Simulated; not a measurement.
## Run report: Na2MgCl4, field-gradient calculation

Na2MgCl4 (Pbam, 14 atoms in the cell), computed with DFT, PBE, plane waves, PAW, no spin polarisation.

The structure derives from a Materials Project entry. Figures and captions count atoms from 1; the log counts them from 0 in places.

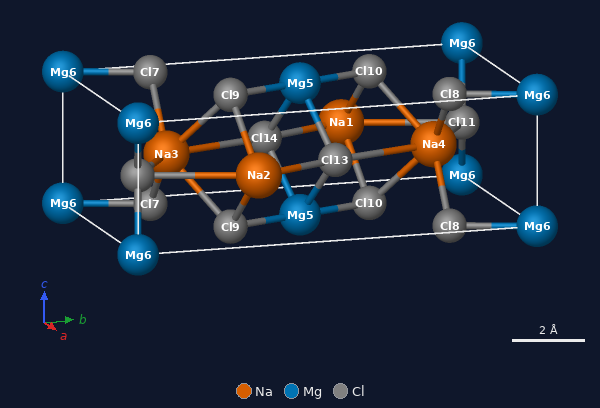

Figure 1. The structure as given in the input (ball-and-stick view of the cell of the calculation, seen slightly off an axis; atoms are numbered from 1 in the order of the input).

### Input
```yaml
crystal:
  lattice:
    - [6.88837168, 0.0, 0.0]
    - [0.0, 11.80340762, 0.0]
    - [0.0, 0.0, 3.79931426]
  atoms:
    - { symbol: Na, position: [0.08534491, 0.68151709, 0.5] }
    - { symbol: Na, position: [0.91465509, 0.31848291, 0.5] }
    - { symbol: Na, position: [0.41465509, 0.18151709, 0.5] }
    - { symbol: Na, position: [0.58534491, 0.81848291, 0.5] }
    - { symbol: Mg, position: [0.5, 0.5, 0.0] }
    - { symbol: Mg, position: [0.0, 0.0, 0.0] }
    - { symbol: Cl, position: [0.12010104, 0.19656977, 0.0] }
    - { symbol: Cl, position: [0.87989896, 0.80343023, 0.0] }
    - { symbol: Cl, position: [0.62010104, 0.30343023, 0.0] }
    - { symbol: Cl, position: [0.37989896, 0.69656977, 0.0] }
    - { symbol: Cl, position: [0.23784819, 0.95633008, 0.5] }
    - { symbol: Cl, position: [0.76215181, 0.04366992, 0.5] }
    - { symbol: Cl, position: [0.73784819, 0.54366992, 0.5] }
    - { symbol: Cl, position: [0.26215181, 0.45633008, 0.5] }
kpoints:
  mp_grid: { grid: [4, 3, 7] }
scf:
  occupations: { method: fermi_dirac, width: 0.02 }
hamiltonian:
  xc: pbe
  pseudopotentials: { kind: paw }
output:
  forces: true
  stress: true
  populations: true
  efg:
    quadrupole_moments_barn: { Na: 0.104, Mg: 0.1994, Cl: -0.08112 }
    contact_densities: true
basis:
  ecutrho_ratio: 9
```

Hardware: 1 thread of Arm Neoverse V1, 24 GiB of memory available, shared host.

Launched with:
```bash
dft run input.yaml --threads 1 --pin off --max-ram 2560MiB --backend cpu --events-out ev --progress --plain --runs-dir out
```

### The program's output
```
Engine: dft, aarch64-unknown-linux-gnu
Pseudopotentials: kind: paw
Pseudopotential: Na, paw, valence charge 9, recommended cutoff 420 eV (normal), Na.paw
Pseudopotential: Mg, paw, valence charge 10, recommended cutoff 420 eV (normal), Mg.paw
Pseudopotential: Cl, paw, valence charge 7, recommended cutoff 420 eV (normal), Cl.paw
Functional definition: PBE
  parameter kappa = 0.804
  parameter beta = 0.06672455060314922
  exchange = pbe_x(kappa = kappa, mu = beta*pi^2/3)
  correlation = pbe_c(beta = beta)
Crystal: 14 atoms, lattice volume = 308.908 Å³
Basis set: ecut = 420 eV, 6037 PW (Γ), exchange–correlation on 144×240×80 points (8 copies of the dense FFT grid, shifted against one another)
Bands: 70, of which v1, the nominal top of the filled ones, is band 56 counted from 1 (55 counted from 0)
Symmetry: 8 space group operations
Space group: Pbam (ITA 55), of the structure as read, at distance tolerance 6.8e-5 Å
k-points: 24 of 84
Non-local potential: Na, projectors of the file, l = 0: 3, l = 1: 2, l = 2: 1
Non-local potential: Mg, projectors of the file, l = 0: 3, l = 1: 2, l = 2: 1
Non-local potential: Cl, projectors of the file, l = 0: 2, l = 1: 2, l = 2: 2
PAW form: soft (Blöchl's): semilocal exchange-correlation on the pseudo side does not see the compensation charge
PAW one-centre angular grid: Na, 110 points (default); XC on 64 Gauss nodes
PAW one-centre angular grid: Mg, 110 points (default); XC on 64 Gauss nodes
PAW one-centre angular grid: Cl, 110 points (default); XC on 64 Gauss nodes
Initial density: superposition of atomic densities (neutral atoms: chi_scale 0, normalization atom), corrected by the library's trained network
Initial wavefunctions: pseudopotential atomic-orbital guess
Functional: x = pbe(κ = 0.804, μ = 0.2195149727645171), c = pbe(β = 0.06672455060314922)
SCF iter   1: F=—  HF=-18454.883622 eV  |F-HF|=—  |Δ(HF+E_count)|=         —  Δρ=5.19e-4  dr2=1.02e-3  ethr=1.77e-3  ⟨swp⟩=9.3  Hψ=7331  notcnv=0  defer=30
preconditioner: auto → Resta (q_TF=auto, 2.304 Å⁻¹)  ε∞=2.9  [insulator: Δε(μ)=5.064 eV  Ē_g=12.400 eV  σ=0.020 eV  W_gap=1.00  n_scr=66 (ndim 8)  ℏωp=16.9 eV  f_vac=0.065  D(μ)=0.00/eV (n_scr^D=0)  ε∞_Penn≈2.9]
SCF iter   2: F=—  HF=-18454.881369 eV  |F-HF|=—  |Δ(HF+E_count)|=   2.25e-3  Δρ=2.45e-4  dr2=1.78e-4  ethr=9.11e-7  ⟨swp⟩=3.2  Hψ=4131  notcnv=0  defer=156
SCF iter   3: F=—  HF=-18454.881435 eV  |F-HF|=—  |Δ(HF+E_count)|=   6.65e-5  Δρ=1.32e-4  dr2=5.67e-5  ethr=1.59e-7  ⟨swp⟩=2.0  Hψ=1950  notcnv=0  defer=156
SCF iter   4: F=—  HF=-18454.881282 eV  |F-HF|=—  |Δ(HF+E_count)|=   1.54e-4  Δρ=2.03e-5  dr2=2.61e-6  ethr=5.06e-8  ⟨swp⟩=2.0  Hψ=2256  notcnv=0  defer=156
SCF iter   5: F=—  HF=-18454.881286 eV  |F-HF|=—  |Δ(HF+E_count)|=   4.09e-6  Δρ=7.84e-6  dr2=2.79e-7  ethr=2.33e-9  ⟨swp⟩=2.0  Hψ=2203  notcnv=0  defer=156
SCF iter   6: F=-18454.881286 eV  HF=-18454.881286 eV  |F-HF|=1.21e-8  |Δ(HF+E_count)|=   4.79e-7  Δρ=1.41e-6  dr2=7.59e-9  ethr=8.93e-11  ⟨swp⟩=12.0  Hψ=8333  notcnv=0
SCF 1 converged in 6 iterations: F = -18454.881286 eV  dr2 = 7.59e-9
  greatest PAW one-centre occupation: 1.000 electrons in one spin orbital (limit 2), on the Mg atom at site 5 (counted from 0), in its partial waves of l = 0
SCF converged after 6 iterations
Free energy (F): -18454.881286 eV
Harris-Foulkes:  -18454.881286 eV  (|F-HF|=1.21e-8)
Internal energy: -18454.881286 eV  (E = F + TS)
E sigma→0 (E₀):  -18454.881286 eV
Fermi energy:    4.397710 eV
--- Per-component energies (eV) ---
  E_band       = -1733.300342
  E_kinetic    = 1934.619051
  E_local      = -10679.042236  (includes V_loc(G=0)·N_el)
  E_nonlocal   = 878.548883
  E_hartree    = 3792.940265
  E_xc         = -1077.886975
  E_vxc        = -1260.508279  (∫ρ·V_xc dr)
  E_paw        = -6913.369529  (= ΣΔE_a)
  E_vpaw       = -192.798446  (= ΣTr[D̂ρ^β])
  E_aug_tail   = 0.000016  (compensation charges beyond the density's cutoff)
  E_ewald      = -6390.690761
  E_smearing   = -0.000000  (= −TS)
  E_closure    = 0.000000  (closes the sum)
  Σ components = -18454.881286   (vs F -18454.881286, Δ=0.00e0)
--- Forces (eV/Å), atoms counted from 1 ---
  atom   1  Na     0.00870050    -0.02382832     0.00000000
  atom   2  Na    -0.00870050     0.02382832     0.00000000
  atom   3  Na    -0.00870050    -0.02382832     0.00000000
  atom   4  Na     0.00870050     0.02382832     0.00000000
  atom   5  Mg     0.00000000     0.00000000     0.00000000
  atom   6  Mg     0.00000000     0.00000000     0.00000000
  atom   7  Cl     0.01696326     0.01087021     0.00000000
  atom   8  Cl    -0.01696326    -0.01087021     0.00000000
  atom   9  Cl     0.01696326    -0.01087021     0.00000000
  atom  10  Cl    -0.01696326     0.01087021     0.00000000
  atom  11  Cl     0.02206506    -0.00813045     0.00000000
  atom  12  Cl    -0.02206506     0.00813045     0.00000000
  atom  13  Cl     0.02206506     0.00813045     0.00000000
  atom  14  Cl    -0.02206506    -0.00813045     0.00000000
  max |Σ_I F_I| component: 3.47e-18 eV/Å
--- Stress (GPa, compression-positive) ---
        1.255585       0.000000       0.000000
        0.000000       1.430875       0.000000
        0.000000       0.000000       1.338065
  P = ⅓ Tr σ = 1.3415 GPa (13.415 kbar)
--- PAW observables at the nuclei: V_zz in 10²¹ V/m², potentials from the cell's mean, atoms counted from 1 ---
  atom   1  Na V_zz =    -0.467062   η = 0.8957   by run symmetry: allowed   C_q = -1.1745 MHz
            electrostatic potential = -975.800796 V   contact ρ = 5904.188984 e/Å³
  atom   2  Na V_zz =    -0.467062   η = 0.8957   by run symmetry: allowed   C_q = -1.1745 MHz
            electrostatic potential = -975.800796 V   contact ρ = 5904.188984 e/Å³
  atom   3  Na V_zz =    -0.467062   η = 0.8957   by run symmetry: allowed   C_q = -1.1745 MHz
            electrostatic potential = -975.800796 V   contact ρ = 5904.188984 e/Å³
  atom   4  Na V_zz =    -0.467062   η = 0.8957   by run symmetry: allowed   C_q = -1.1745 MHz
            electrostatic potential = -975.800796 V   contact ρ = 5904.188984 e/Å³
  atom   5  Mg V_zz =    -0.854616   η = 0.5640   by run symmetry: allowed   C_q = -4.1205 MHz
            electrostatic potential = -1097.508973 V   contact ρ = 7796.067908 e/Å³
  atom   6  Mg V_zz =    -0.854616   η = 0.5640   by run symmetry: allowed   C_q = -4.1205 MHz
            electrostatic potential = -1097.508973 V   contact ρ = 7796.067908 e/Å³
  atom   7  Cl V_zz =    +3.255775   η = 0.2154   by run symmetry: allowed   C_q = -6.3861 MHz
            electrostatic potential = -1773.224147 V   contact ρ = 24093.100007 e/Å³
  atom   8  Cl V_zz =    +3.255775   η = 0.2154   by run symmetry: allowed   C_q = -6.3861 MHz
            electrostatic potential = -1773.224147 V   contact ρ = 24093.100007 e/Å³
  atom   9  Cl V_zz =    +3.255775   η = 0.2154   by run symmetry: allowed   C_q = -6.3861 MHz
            electrostatic potential = -1773.224147 V   contact ρ = 24093.100007 e/Å³
  atom  10  Cl V_zz =    +3.255775   η = 0.2154   by run symmetry: allowed   C_q = -6.3861 MHz
            electrostatic potential = -1773.224147 V   contact ρ = 24093.100007 e/Å³
  atom  11  Cl V_zz =    -4.518317   η = 0.2951   by run symmetry: allowed   C_q = +8.8626 MHz
            electrostatic potential = -1773.097372 V   contact ρ = 24093.566815 e/Å³
  atom  12  Cl V_zz =    -4.518317   η = 0.2951   by run symmetry: allowed   C_q = +8.8626 MHz
            electrostatic potential = -1773.097372 V   contact ρ = 24093.566815 e/Å³
  atom  13  Cl V_zz =    -4.518317   η = 0.2951   by run symmetry: allowed   C_q = +8.8626 MHz
            electrostatic potential = -1773.097372 V   contact ρ = 24093.566815 e/Å³
  atom  14  Cl V_zz =    -4.518317   η = 0.2951   by run symmetry: allowed   C_q = +8.8626 MHz
            electrostatic potential = -1773.097372 V   contact ρ = 24093.566815 e/Å³
--- Band table (eV; the first three rows and the last of 24) ---
  k-point 0: bands = ["-71.6802", "-71.6802", "-47.3087", "-47.3087", "-47.3082", "-47.3082", "-38.4460", "-38.4460", "-38.4351", "-38.4351", "-38.4219", "-38.4219", "-19.2369", "-19.2357", "-19.2352", "-19.2327", "-19.2284", "-19.2283", "-19.2280", "-19.2270", "-19.2258", "-19.2257", "-19.2126", "-19.2118", "-11.5044", "-11.3080", "-11.0915", "-10.9613", "-10.8698", "-10.7768", "-10.7647", "-10.7595", "-1.2089", "-0.9727", "-0.5750", "-0.2841", "-0.1023", "0.0991", "0.1713", "0.4269", "0.6724", "0.7357", "0.8453", "1.1642", "1.1927", "1.2276", "1.2695", "1.3477", "1.3614", "1.4133", "1.5437", "1.6208", "1.6540", "1.7101", "1.8435", "1.8450", "6.9183", "8.3658", "8.9551", "9.1161", "9.2968", "9.6026", "10.0240", "10.1326", "10.5246", "10.7651", "10.7707", "10.8367", "11.0617", "11.2245"]
  k-point 1: bands = ["-71.6802", "-71.6802", "-47.3086", "-47.3086", "-47.3081", "-47.3081", "-38.4459", "-38.4459", "-38.4356", "-38.4356", "-38.4219", "-38.4219", "-19.2362", "-19.2354", "-19.2348", "-19.2340", "-19.2322", "-19.2310", "-19.2293", "-19.2292", "-19.2268", "-19.2260", "-19.2121", "-19.2113", "-11.4411", "-11.2598", "-11.0569", "-10.9298", "-10.8451", "-10.7622", "-10.7622", "-10.7582", "-1.1188", "-0.9291", "-0.4771", "-0.2310", "-0.0863", "0.0106", "0.0747", "0.1426", "0.4495", "0.4754", "0.8354", "0.9875", "1.0384", "1.1695", "1.2128", "1.2446", "1.2477", "1.3561", "1.4723", "1.5309", "1.5455", "1.6695", "1.7929", "1.8125", "7.4247", "8.7324", "9.2678", "9.4707", "9.6823", "9.7474", "10.0361", "10.3297", "10.5958", "10.6818", "10.9787", "11.0004", "11.0853", "11.4492"]
  k-point 2: bands = ["-71.6802", "-71.6802", "-47.3084", "-47.3084", "-47.3079", "-47.3079", "-38.4458", "-38.4458", "-38.4366", "-38.4366", "-38.4218", "-38.4218", "-19.2436", "-19.2434", "-19.2373", "-19.2372", "-19.2348", "-19.2331", "-19.2330", "-19.2307", "-19.2240", "-19.2236", "-19.2109", "-19.2101", "-11.2746", "-11.1397", "-10.9765", "-10.8523", "-10.7900", "-10.7889", "-10.7526", "-10.7340", "-0.9722", "-0.9152", "-0.4989", "-0.2861", "-0.2838", "-0.2630", "-0.0882", "-0.0644", "0.0358", "0.5169", "0.6093", "0.6334", "0.6384", "0.7472", "0.8660", "1.1906", "1.2311", "1.3283", "1.4024", "1.4145", "1.6377", "1.6424", "1.6604", "1.6817", "8.5015", "8.8324", "9.3206", "9.3310", "9.3770", "9.8813", "10.7957", "10.8035", "10.8131", "10.8501", "10.9645", "11.1869", "11.2982", "11.5441"]
  k-point 23: bands = ["-71.6802", "-71.6802", "-47.3080", "-47.3080", "-47.3080", "-47.3080", "-38.4457", "-38.4457", "-38.4374", "-38.4374", "-38.4218", "-38.4218", "-19.2476", "-19.2476", "-19.2474", "-19.2474", "-19.2335", "-19.2335", "-19.2312", "-19.2312", "-19.2156", "-19.2156", "-19.2150", "-19.2150", "-10.9852", "-10.9852", "-10.8455", "-10.8455", "-10.8228", "-10.8228", "-10.8009", "-10.8009", "-1.0353", "-1.0353", "-0.4805", "-0.4805", "-0.4550", "-0.4550", "-0.2788", "-0.2788", "0.4273", "0.4273", "0.6276", "0.6276", "0.7805", "0.7805", "0.8918", "0.8918", "1.1363", "1.1363", "1.2383", "1.2383", "1.2862", "1.2862", "1.5195", "1.5195", "9.1360", "9.1360", "9.4037", "9.4037", "9.8519", "9.8519", "10.2144", "10.2144", "10.6816", "10.6816", "11.1323", "11.1323", "11.3791", "11.3791"]
--- Löwdin populations: 14 sites ---
  site symbol       q [e]
     0     Na      8.3013
     1     Na      8.3013
     2     Na      8.3013
     3     Na      8.3013
     4     Mg      8.4948
     5     Mg      8.4948
     6     Cl      7.6677
     7     Cl      7.6677
     8     Cl      7.6677
     9     Cl      7.6677
    10     Cl      7.6766
    11     Cl      7.6766
    12     Cl      7.6766
    13     Cl      7.6766
  spilling = 0.003824 (of n_electrons = 112.000000)
```

### File populations.tsv
```
# site	symbol	l	j	q
# orbitals = lowdin
# n_electrons = 112.000000
# spilling = 0.003824
0	Na	0_2S	-	1.995241
0	Na	0_3S	-	0.307063
0	Na	1_2P	-	5.998992
1	Na	0_2S	-	1.995241
1	Na	0_3S	-	0.307063
1	Na	1_2P	-	5.998992
2	Na	0_2S	-	1.995241
2	Na	0_3S	-	0.307063
2	Na	1_2P	-	5.998992
3	Na	0_2S	-	1.995241
3	Na	0_3S	-	0.307063
3	Na	1_2P	-	5.998992
4	Mg	0_2S	-	1.998355
4	Mg	0_3S	-	0.496465
4	Mg	1_2P	-	5.999939
5	Mg	0_2S	-	1.998355
5	Mg	0_3S	-	0.496465
5	Mg	1_2P	-	5.999939
6	Cl	0_3S	-	1.904828
6	Cl	1_3P	-	5.762852
7	Cl	0_3S	-	1.904828
7	Cl	1_3P	-	5.762852
8	Cl	0_3S	-	1.904828
8	Cl	1_3P	-	5.762852
9	Cl	0_3S	-	1.904828
9	Cl	1_3P	-	5.762852
10	Cl	0_3S	-	1.921970
10	Cl	1_3P	-	5.754601
11	Cl	0_3S	-	1.921970
11	Cl	1_3P	-	5.754601
12	Cl	0_3S	-	1.921970
12	Cl	1_3P	-	5.754601
13	Cl	0_3S	-	1.921970
13	Cl	1_3P	-	5.754601
```

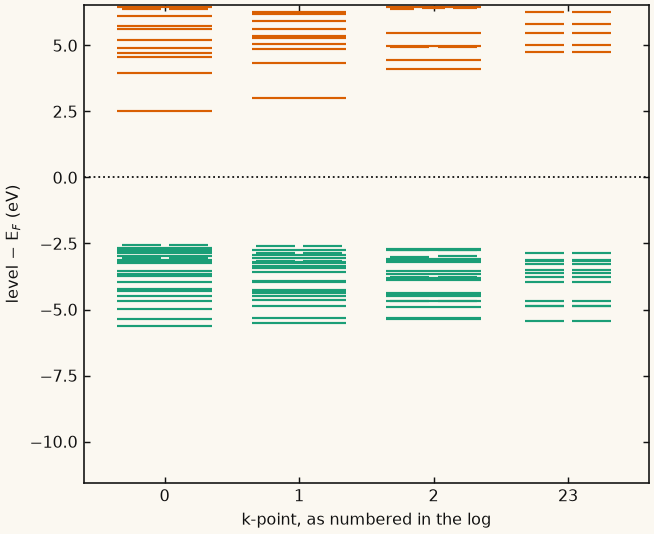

Figure 2. Kohn–Sham levels near the Fermi level (dotted) at the few k-points that the log prints; levels within 0.02 eV of each other stand side by side. Among these points the highest filled and lowest empty levels are 5.07 eV apart, which is the gap on the mesh.

### Summary

| quantity | value |
| --- | --- |
| outcome | converged |
| space group (tolerance 0.01 Å) | Pbam (55) |
| electrons treated | 112 |
| free energy | −18454.8813 eV |
| Fermi energy | 4.398 eV |
| gap on the k-point mesh | 5.07 eV |
| pressure | 1.34 GPa |
| field gradient V_zz (10²¹ V/m²) | Na −0.47, Na −0.47, Na −0.47, Na −0.47, Mg −0.85, Mg −0.85, Cl 3.26, Cl 3.26 (the first 8 of 14 sites) |
| largest force (length of the vector) | 0.025 eV/Å |
| wall time | 44 s |
| peak memory | 0.95 GiB |

### Remarks

Settings chosen away from the usual ones: basis.ecutrho_ratio = 9.
